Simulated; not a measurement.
# Mg₂ (triplet): one geometry, many settings at distance Mg1–Mg2 = 2.231 Å

Aim: run Mg₂ (triplet) at one geometry under a spread of methods and options, and see what each costs and gives.

Computed with an electronic-structure code, Gaussian basis. Level: the settings change from run to run.

25 further runs of the same task are left out: 5 for a known fault of the program, 16 that didn't finish, 4 set aside as unsound or not needed.

## (1) The geometry

The geometry derives from a PBE0/def2-TZVP stationary point (not a proven minimum). One bond is set to the value named and the two fragments are kept rigid.

2 atoms, charge 0, spin multiplicity 3.

Atoms are counted from 1 here; the program's logs count them from 0.

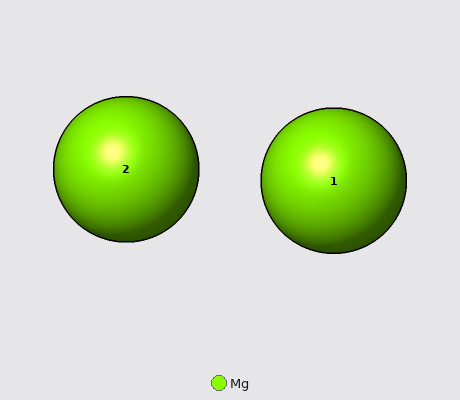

The structure; magnesium green; atoms are numbered from 1 in the order of the file.

## (2) CASCI(4,3)/6-31G*

Contents of in.yaml:

```yaml
crystal:
  periodic: [false, false, false]
  atoms:
    - {symbol: Mg, position_ang: [0.000000, 0.000000, 0.000000]}
    - {symbol: Mg, position_ang: [0.000000, 0.000000, 2.231000]}
basis:
  gaussian: {orbitals: "6-31G*"}
magnetization: {spin_polarized: false, initial_magnetization: 2}
correlation: {active_space: {window: {electrons: 4, orbitals: 3}, fixed_orbitals: true}}
output: {forces: true}
```

On the command line:

```console
$ dft run in.yaml --threads 1 --pin off --events-out ev --progress --plain --max-ram 2393MiB
```

Standard output:

```text
Functional definition: HF
  name "HF"
  cite "Fock, Z. Phys. 61, 126 (1930) doi:10.1007/BF01340294"
  parent pbe
  exchange = exact_x
  correlation = 0
274 factors; integrals over basis functions are off by at most 1.0e-3 eV
mean field evaluation 1: about -10859.5256 eV, gradient 4.7e0 eV
mean field evaluation 2: about -10859.7460 eV, gradient 4.4e0 eV
mean field evaluation 4: about -10860.0335 eV, gradient 2.9e-1 eV
mean field evaluation 8: about -10860.0481 eV, gradient 7.4e-5 eV
mean field evaluation 16: about -10859.6896 eV, gradient 3.1e0 eV
mean field evaluation 32: about -10859.6750 eV, gradient 3.7e-2 eV
mean field evaluation 64: about -10860.0422 eV, gradient 1.1e-1 eV
mean field evaluation 96: about -10859.8620 eV, gradient 1.6e0 eV
mean field evaluation 128: about -10859.6762 eV, gradient 3.8e-3 eV
mean field -10860.04809889 eV, -399.0994064291 hartree, gradient 1.8e-6 eV, S^2 2.000000; 12 other end points of the search recorded, 0 dependent functions left out
reference -10860.04809889 eV, -399.0994064291 hartree; 13, 11 occupied and 25, 27 virtual orbitals, 274 factors
state -10860.04809889 eV, -399.0994064291 hartree
the calculation of the forces begins
Total energy: -10860.04809889 eV, -399.0994064291 hartree
Atom 0 at     0.000000     0.000000     0.000000 Å, force    -0.000000     0.000000    -3.927660 eV/Å
Atom 1 at     0.000000     0.000000     2.231000 Å, force     0.000000    -0.000000     3.927660 eV/Å
Dipole moment:     0.000000    -0.000000    -0.000000 e Å
```

Run time: 0.66 s. Hardware: 1 thread of Arm Neoverse V1, shared host.

From the report: 2 determinants; active occupations 2.00, 1.00, 1.00. With so small a space the active step adds no correlation: the energy is the mean field's.

## (3) MRCISD+Q(relaxed)(4,4)/cc-pVDZ

Contents of in.yaml:

```yaml
crystal:
  periodic: [false, false, false]
  atoms:
    - {symbol: Mg, position_ang: [0.000000, 0.000000, 0.000000]}
    - {symbol: Mg, position_ang: [0.000000, 0.000000, 2.231000]}
basis:
  gaussian: {orbitals: cc-pVDZ}
magnetization: {spin_polarized: false, initial_magnetization: 2}
correlation: {method: fic_mrcisd_q_relaxed, electrons: outside_noble_gas, active_space: {window: {electrons: 4, orbitals: 4}}}
```

The command is unchanged.

Standard output, shortened:

```text
Functional definition: HF
  name "HF"
  cite "Fock, Z. Phys. 61, 126 (1930) doi:10.1007/BF01340294"
  parent pbe
[...]
328 factors; integrals over basis functions are off by at most 9.7e-4 eV
[...]
mean field -10860.73189365 eV, -399.1245354230 hartree, gradient 9.6e-6 eV, S^2 2.000000; 12 other end points of the search recorded, 0 dependent functions left out
reference -10860.73189365 eV, -399.1245354230 hartree; 13, 11 occupied and 23, 25 virtual orbitals, 328 factors
state -10861.20391180 eV, -399.1418817703 hartree
contracted CI cycle   1: correlation 0.00000000 eV, 0.0000000000 hartree, residual 4.66e0 eV
contracted CI cycle   2: correlation -1.04072487 eV, -0.0382459334 hartree, residual 1.44e0 eV
contracted CI cycle   3: correlation -1.14613093 eV, -0.0421195347 hartree, residual 6.23e-1 eV
contracted CI cycle   4: correlation -1.16780230 eV, -0.0429159431 hartree, residual 2.42e-1 eV
contracted CI cycle   5: correlation -1.17086637 eV, -0.0430285456 hartree, residual 9.49e-2 eV
contracted CI cycle   6: correlation -1.17131818 eV, -0.0430451490 hartree, residual 3.70e-2 eV
contracted CI cycle   7: correlation -1.17138193 eV, -0.0430474919 hartree, residual 1.28e-2 eV
contracted CI cycle   8: correlation -1.17139007 eV, -0.0430477911 hartree, residual 3.95e-3 eV
contracted CI cycle   9: correlation -1.17139077 eV, -0.0430478169 hartree, residual 1.13e-3 eV
contracted CI cycle  10: correlation -1.17139083 eV, -0.0430478191 hartree, residual 3.31e-4 eV
state -10861.20391180 eV, -399.1418817703 hartree; corrected -10862.46687823 eV, -399.1882949305 hartree
Total energy: -10862.46687823 eV, -399.1882949305 hartree
```

It took 1.4 s on 1 thread of Arm Neoverse V1, shared host.

From the report: 10 determinants; active occupations 1.93, 1.00, 1.00, 0.07.

## (4) CISD/cc-pVDZ

Contents of in.yaml:

```yaml
crystal:
  periodic: [false, false, false]
  atoms:
    - {symbol: Mg, position_ang: [0.000000, 0.000000, 0.000000]}
    - {symbol: Mg, position_ang: [0.000000, 0.000000, 2.231000]}
basis:
  gaussian: {orbitals: cc-pVDZ}
magnetization: {spin_polarized: false, initial_magnetization: 2}
correlation: {active_space: {ras: {orbitals: [1, 2, 23], electrons: 4, max_holes: 2, max_particles: 2}, fixed_orbitals: true}}
scf: {lower_state_search: off}
```

The command is unchanged.

Standard output:

```text
Functional definition: HF
  name "HF"
  cite "Fock, Z. Phys. 61, 126 (1930) doi:10.1007/BF01340294"
  parent pbe
  exchange = exact_x
  correlation = 0
these checks for a lower state are left out or cut short: stability, starts, cluster_reference, orbital_swaps, neighbouring_geometries, increment
328 factors; integrals over basis functions are off by at most 9.7e-4 eV
mean field evaluation 1: about -10860.2822 eV, gradient 4.5e0 eV
mean field evaluation 2: about -10860.4207 eV, gradient 4.4e0 eV
mean field evaluation 4: about -10860.7242 eV, gradient 2.4e-1 eV
mean field evaluation 8: about -10860.7319 eV, gradient 1.3e-6 eV
mean field -10860.73189365 eV, -399.1245354230 hartree, gradient 9.6e-6 eV, S^2 2.000000; 0 other end points of the search recorded, 0 dependent functions left out
reference -10860.73189365 eV, -399.1245354230 hartree; 13, 11 occupied and 23, 25 virtual orbitals, 328 factors
state -10862.34851117 eV, -399.1839450211 hartree
Total energy: -10862.34851117 eV, -399.1839450211 hartree
Checks for a lower state left out: stability, starts, cluster_reference, orbital_swaps, neighbouring_geometries, increment
```

Run time: 0.6 s. Hardware: 1 thread of Arm Neoverse V1, shared host.

From the report: 916 determinants.

## (5) MP2 on UHF/6-31++G**

Contents of in.yaml:

```yaml
crystal:
  periodic: [false, false, false]
  atoms:
    - {symbol: Mg, position_ang: [0.000000, 0.000000, 0.000000]}
    - {symbol: Mg, position_ang: [0.000000, 0.000000, 2.231000]}
basis:
  gaussian: {orbitals: "6-31++G**"}
magnetization: {spin_polarized: true, initial_magnetization: 2}
hamiltonian: {pseudopotentials: {relativity: none}}
correlation: {method: mp2, electrons: outside_noble_gas}
scf: {lower_state_search: off}
```

The command is unchanged.

Standard output, shortened:

```text
Functional definition: HF
  name "HF"
  cite "Fock, Z. Phys. 61, 126 (1930) doi:10.1007/BF01340294"
  parent pbe
[...]
352 factors; integrals over basis functions are off by at most 9.8e-4 eV
[...]
mean field -10860.25971341 eV, -399.1071831195 hartree, gradient 9.2e-6 eV, S^2 2.093800; 0 other end points of the search recorded, 0 dependent functions left out
10 core orbitals not correlated: weight in the atoms' cores, before any rotation towards them, 1.000 or more for the frozen orbitals, at most 0.000 for the correlated occupied ones
reference -10860.25971341 eV, -399.1071831195 hartree; 3, 1 occupied and 33, 35 virtual orbitals, 352 factors
second order -0.97641920 eV of doubles, -0.00000000 eV of singles
Total energy: -10861.23613261 eV, -399.1430658632 hartree
Checks for a lower state left out: stability, starts, cluster_reference, orbital_swaps, neighbouring_geometries, increment
```

Run time: 0.24 s. Hardware: 1 thread of Arm Neoverse V1, shared host.

From the report: ⟨S²⟩ of the determinant 2.094 (pure triplet: 2.00).

## (6) NEVPT4(SD)(4,5)/cc-pVDZ

Contents of in.yaml:

```yaml
crystal:
  periodic: [false, false, false]
  atoms:
    - {symbol: Mg, position_ang: [0.000000, 0.000000, 0.000000]}
    - {symbol: Mg, position_ang: [0.000000, 0.000000, 2.231000]}
basis:
  gaussian: {orbitals: cc-pVDZ}
magnetization: {spin_polarized: false, initial_magnetization: 2}
hamiltonian: {pseudopotentials: {relativity: none}}
correlation: {method: fic_nevpt4_sd, electrons: outside_noble_gas, active_space: {window: {electrons: 4, orbitals: 5}}}
accuracy: high
scf: {lower_state_search: off}
```

Launched as before.

Standard output, shortened:

```text
Functional definition: HF
  name "HF"
  cite "Fock, Z. Phys. 61, 126 (1930) doi:10.1007/BF01340294"
  parent pbe
[...]
704 factors; integrals over basis functions are off by at most 2.8e-9 eV
[...]
mean field -10860.73192438 eV, -399.1245365524 hartree, gradient 1.5e-8 eV, S^2 2.000000; 0 other end points of the search recorded, 0 dependent functions left out
reference -10860.73192438 eV, -399.1245365524 hartree; 13, 11 occupied and 23, 25 virtual orbitals, 704 factors
state -10861.44120769 eV, -399.1506022333 hartree
state -10861.44120769 eV, -399.1506022333 hartree; corrected -10862.33051890 eV, -399.1832838173 hartree
Total energy: -10862.33051890 eV, -399.1832838173 hartree
Checks for a lower state left out: stability, starts, cluster_reference, orbital_swaps, neighbouring_geometries, increment
```

Run time: 2.2 s. Hardware: 1 thread of Arm Neoverse V1, shared host.

From the report: 24 determinants; active occupations 1.92, 1.00, 0.99, 0.06, 0.03.

## (7) BCCD on ROHF/def2-TZVP

Contents of in.yaml:

```yaml
crystal:
  periodic: [false, false, false]
  atoms:
    - {symbol: Mg, position_ang: [0.000000, 0.000000, 0.000000]}
    - {symbol: Mg, position_ang: [0.000000, 0.000000, 2.231000]}
basis:
  gaussian: {orbitals: def2-TZVP, fitting: {mean_field: def2-universal-jkfit}}
magnetization: {spin_polarized: false, initial_magnetization: 2}
correlation: {method: bccd, electrons: outside_noble_gas, diis_vectors: 2}
output: {forces: true}
```

The command is unchanged.

Standard output, shortened:

```text
Functional definition: HF
  name "HF"
  cite "Fock, Z. Phys. 61, 126 (1930) doi:10.1007/BF01340294"
  parent pbe
[...]
224 factors; integrals over basis functions are off by at most 7.6e-1 eV
[...]
mean field -10860.65281944 eV, -399.1216294995 hartree, gradient 9.5e-7 eV, S^2 2.000000; 16 other end points of the search recorded, 0 dependent functions left out
[...]
determinant -10860.65281944 eV, -399.1216294995 hartree, with singles and doubles -10862.37244076 eV, -399.1848244176 hartree
determinant -10860.27330355 eV, -399.1076825480 hartree, with singles and doubles -10861.64905718 eV, -399.1582405610 hartree
determinant -10859.33117728 eV, -399.0730600461 hartree, with singles and doubles -10861.03516962 eV, -399.1356806095 hartree
determinant -10858.22250511 eV, -399.0323170953 hartree, with singles and doubles -10860.19317969 eV, -399.1047380503 hartree
determinant -10858.04496852 eV, -399.0257927459 hartree, with singles and doubles -10859.96604877 eV, -399.0963911428 hartree
determinant -10857.50132391 eV, -399.0058141749 hartree, with singles and doubles -10859.87772498 eV, -399.0931453037 hartree
10 core orbitals not correlated: weight in the atoms' cores, before any rotation towards them, 1.000 or more for the frozen orbitals, at most 0.000 for the correlated occupied ones
reference -10860.65281944 eV, -399.1216294995 hartree; 3, 1 occupied and 51, 53 virtual orbitals, 224 factors
second order -1.19709374 eV of doubles, -0.07488204 eV of singles
cycle   1  -1.67839729 eV  change   -4.8e-2 eV  update   1.8e-2
[...]
cycle  16  -1.68148295 eV  change   -5.8e-8 eV  update   6.6e-8
[...]
Total energy: -10862.33430239 eV, -399.1834228580 hartree
Atom 0 at     0.000000     0.000000     0.000000 Å, force    -0.000000     0.000000    -3.785598 eV/Å
Atom 1 at     0.000000     0.000000     2.231000 Å, force     0.000000    -0.000000     3.785598 eV/Å
Dipole moment:    -0.000000     0.000000     0.000000 e Å
```

Wall time 5.5 s (1 thread of Arm Neoverse V1, shared host).

From the report: correlation -1.6815 eV; largest double amplitude 0.09.

## (8) CCSDT(Q) on UHF/6-31++G**

Contents of in.yaml:

```yaml
crystal:
  periodic: [false, false, false]
  atoms:
    - {symbol: Mg, position_ang: [0.000000, 0.000000, 0.000000]}
    - {symbol: Mg, position_ang: [0.000000, 0.000000, 2.231000]}
basis:
  gaussian: {orbitals: "6-31++G**"}
magnetization: {spin_polarized: true, initial_magnetization: 2}
correlation: {method: ccsdt_q, electrons: outside_noble_gas}
scf: {lower_state_search: off}
```

Launched as before.

Standard output, shortened:

```text
Functional definition: HF
  name "HF"
  cite "Fock, Z. Phys. 61, 126 (1930) doi:10.1007/BF01340294"
  parent pbe
[...]
634 factors; integrals over basis functions are off by at most 6.6e-8 eV
[...]
mean field -10860.25973909 eV, -399.1071840632 hartree, gradient 9.3e-6 eV, S^2 2.093800; 0 other end points of the search recorded, 0 dependent functions left out
10 core orbitals not correlated: weight in the atoms' cores, before any rotation towards them, 1.000 or more for the frozen orbitals, at most 0.000 for the correlated occupied ones
reference -10860.25973909 eV, -399.1071840632 hartree; 3, 1 occupied and 33, 35 virtual orbitals, 634 factors
second order -0.97643023 eV of doubles, -0.00000000 eV of singles
cycle   1  -1.25040873 eV  change   -2.7e-1 eV  update   7.8e-2
[...]
cycle  16  -1.54818291 eV  change    1.3e-7 eV  update   2.4e-7
perturbative correction -0.00228986 eV, -0.0000841507 hartree
Total energy: -10861.81021186 eV, -399.1641628864 hartree
Checks for a lower state left out: stability, starts, cluster_reference, orbital_swaps, neighbouring_geometries, increment
```

It took 4.6 s on 1 thread of Arm Neoverse V1, shared host.

From the report: ⟨S²⟩ of the determinant 2.094 (pure triplet: 2.00); correlation -1.5505 eV; T1 0.045; largest double amplitude 0.07.

## (9) MRCISD+Q(relaxed)(2,8)/def2-SVPD

Contents of in.yaml:

```yaml
crystal:
  periodic: [false, false, false]
  atoms:
    - {symbol: Mg, position_ang: [0.000000, 0.000000, 0.000000]}
    - {symbol: Mg, position_ang: [0.000000, 0.000000, 2.231000]}
basis:
  gaussian: {orbitals: def2-SVPD}
magnetization: {spin_polarized: false, initial_magnetization: 2}
correlation: {method: fic_mrcisd_q_relaxed, electrons: outside_noble_gas, active_space: {window: {electrons: 2, orbitals: 8}}}
```

The command is unchanged.

Standard output, shortened:

```text
Functional definition: HF
  name "HF"
  cite "Fock, Z. Phys. 61, 126 (1930) doi:10.1007/BF01340294"
  parent pbe
[...]
310 factors; integrals over basis functions are off by at most 4.0e-4 eV
[...]
mean field -10856.75123329 eV, -398.9782488530 hartree, gradient 2.9e-6 eV, S^2 2.000000; 12 other end points of the search recorded, 0 dependent functions left out
reference -10856.75123329 eV, -398.9782488530 hartree; 13, 11 occupied and 29, 31 virtual orbitals, 310 factors
state -10856.96282506 eV, -398.9860247073 hartree
contracted CI cycle   1: correlation 0.00000000 eV, 0.0000000000 hartree, residual 4.88e0 eV
contracted CI cycle   2: correlation -1.27422811 eV, -0.0468270192 hartree, residual 1.39e0 eV
contracted CI cycle   3: correlation -1.37485434 eV, -0.0505249650 hartree, residual 5.91e-1 eV
contracted CI cycle   4: correlation -1.39265360 eV, -0.0511790760 hartree, residual 2.08e-1 eV
contracted CI cycle   5: correlation -1.39537437 eV, -0.0512790624 hartree, residual 8.09e-2 eV
contracted CI cycle   6: correlation -1.39578207 eV, -0.0512940451 hartree, residual 2.90e-2 eV
contracted CI cycle   7: correlation -1.39583273 eV, -0.0512959066 hartree, residual 1.23e-2 eV
contracted CI cycle   8: correlation -1.39584099 eV, -0.0512962102 hartree, residual 4.50e-3 eV
contracted CI cycle   9: correlation -1.39584214 eV, -0.0512962526 hartree, residual 1.51e-3 eV
contracted CI cycle  10: correlation -1.39584227 eV, -0.0512962571 hartree, residual 4.91e-4 eV
state -10856.96282506 eV, -398.9860247073 hartree; corrected -10858.50355835 eV, -399.0426456114 hartree
Total energy: -10858.50355835 eV, -399.0426456114 hartree
```

Wall time 4.8 s (1 thread of Arm Neoverse V1, shared host).

From the report: 16 determinants; active occupations 0.97, 0.97, 0.02, 0.02, 0.00, 0.00, 0.00, 0.00.

## (10) CCSDT on ROHF/6-31G*

Contents of in.yaml:

```yaml
crystal:
  periodic: [false, false, false]
  atoms:
    - {symbol: Mg, position_ang: [0.000000, 0.000000, 0.000000]}
    - {symbol: Mg, position_ang: [0.000000, 0.000000, 2.231000]}
basis:
  gaussian: {orbitals: "6-31G*"}
magnetization: {spin_polarized: false, initial_magnetization: 2}
correlation: {method: ccsdt, electrons: outside_noble_gas}
output: {forces: true}
```

Same command.

Standard output, shortened:

```text
Functional definition: HF
  name "HF"
  cite "Fock, Z. Phys. 61, 126 (1930) doi:10.1007/BF01340294"
  parent pbe
[...]
531 factors; integrals over basis functions are off by at most 1.2e-7 eV
[...]
mean field -10860.04812782 eV, -399.0994074924 hartree, gradient 1.9e-6 eV, S^2 2.000000; 17 other end points of the search recorded, 0 dependent functions left out
[...]
determinant -10860.04812782 eV, -399.0994074924 hartree, with singles and doubles -10861.70129111 eV, -399.1601601227 hartree
determinant -10859.67624643 eV, -399.0857411034 hartree, with singles and doubles -10861.01138353 eV, -399.1348064870 hartree
determinant -10858.74258320 eV, -399.0514296124 hartree, with singles and doubles -10860.35134910 eV, -399.1105506690 hartree
determinant -10857.61586711 eV, -399.0100235600 hartree, with singles and doubles -10859.52922556 eV, -399.0803381859 hartree
[...]
determinant -10856.86972620 eV, -398.9826033873 hartree, with singles and doubles -10859.23222402 eV, -399.0694235806 hartree
determinant -10856.61688580 eV, -398.9733116739 hartree, with singles and doubles -10858.16655912 eV, -399.0302611180 hartree
10 core orbitals not correlated: weight in the atoms' cores, before any rotation towards them, 1.000 or more for the frozen orbitals, at most 0.000 for the correlated occupied ones
reference -10860.04812782 eV, -399.0994074924 hartree; 3, 1 occupied and 25, 27 virtual orbitals, 531 factors
second order -1.17021355 eV of doubles, -0.07214383 eV of singles
cycle   1  -1.52065846 eV  change   -2.8e-1 eV  update   7.4e-2
[...]
cycle  17  -1.75133688 eV  change    1.1e-8 eV  update   4.5e-8
[...]
Total energy: -10861.79946470 eV, -399.1637679354 hartree
Atom 0 at     0.000000     0.000000     0.000000 Å, force    -0.000000    -0.000000    -3.868074 eV/Å
Atom 1 at     0.000000     0.000000     2.231000 Å, force     0.000000     0.000000     3.868074 eV/Å
Dipole moment:     0.000000     0.000000    -0.000000 e Å
```

It took 7 s on 1 thread of Arm Neoverse V1, shared host.

From the report: correlation -1.7513 eV; T1 0.033; largest double amplitude 0.11.

## (11) The runs in one table

| level | correlated | functions | energy (eV) | time |
| --- | --- | --- | --- | --- |
| CASCI(4,3)/6-31G* |  | 38 | -10860.0481 | 0.66 s |
| MRCISD+Q(relaxed)(4,4)/cc-pVDZ | outside noble gas | 36 | -10862.4669 | 1.4 s |
| CISD/cc-pVDZ | outside noble gas | 36 | -10862.3485 | 0.6 s |
| MP2 on UHF/6-31++G** | outside noble gas | 46 | -10861.2361 | 0.24 s |
| NEVPT4(SD)(4,5)/cc-pVDZ | outside noble gas | 36 | -10862.3305 | 2.2 s |
| BCCD on ROHF/def2-TZVP | outside noble gas | 64 | -10862.3343 | 5.5 s |
| CCSDT(Q) on UHF/6-31++G** | outside noble gas | 46 | -10861.8102 | 4.6 s |
| MRCISD+Q(relaxed)(2,8)/def2-SVPD | outside noble gas | 42 | -10858.5036 | 4.8 s |
| CCSDT on ROHF/6-31G* | outside noble gas | 38 | -10861.7995 | 7 s |

## (12) What came out

```
quantity                         value
    runs                             9
quickest  MP2 on UHF/6-31++G**, 0.24 s
 slowest     CCSDT on ROHF/6-31G*, 7 s
```

What this shows: Total energies in different bases, with other cores or another treatment of relativity can't be set against each other. CCSDT on ROHF/6-31G* took 29 times as long as MP2 on UHF/6-31++G**; the jobs differ in more than the method.
